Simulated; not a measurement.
# HfO₂: band gap under strain

HfO₂, cubic, space group Fm3̄m (No. 225); a = 5.029 Å. The crystal was stretched or squeezed along [110] and left free in the directions perpendicular to that; bands by Quantum ESPRESSO with PBEsol. The gap is that between the band edges, searched over the whole zone.

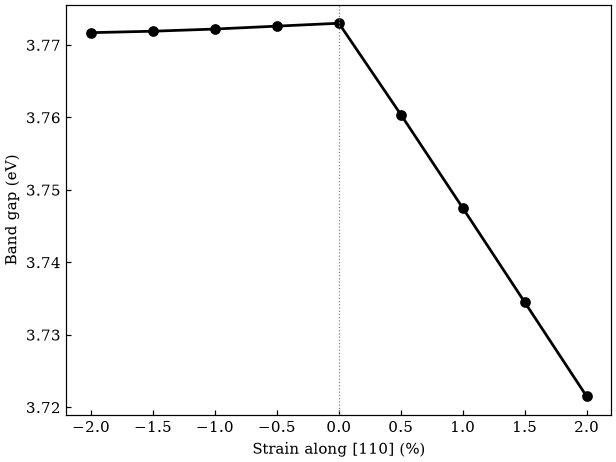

The gap is 3.77 eV without strain. At 0.5 % of compression it narrows by 0 meV, at 0.5 % of stretching it narrows by 13 meV. The two slopes differ since strain splits band edges that are degenerate in the cubic crystal. Gaps from PBEsol tend to fall short of measured ones. Spin–orbit coupling is left out. Pure HfO₂ takes this form only at high temperature.

Unless a measurement is named, the values are calculated.

Measured cost of this study's runs, whether or not they are used above (Quantum ESPRESSO's pw.x, PBEsol, HfO2, 3 atoms, cutoff 45 Ry), all on 4 MPI ranks of Arm Neoverse V1, shared host:

| run | k-mesh | dense mesh | runs | wall time |
| --- | --- | --- | --- | --- |
| SCF | 6×6×6 | – | 3 | 3.4 to 4.9 s each |
| cell relaxation | 6×6×6 | – | 1 | 18 s |
| relaxation of atoms | 6×6×6 | – | 19 | 6.3 to 20 s each |
| states at fixed density | 8×8×8 | 8×8×8 | 9 | 5.1 to 5.3 s each |
| bands at fixed density | – | – | 18 | 3.4 to 15 s each |

Each time is that of one step. Some steps read the files of earlier runs, which need not all be listed here.

[This study's Quantum ESPRESSO runs used version 7.5.]
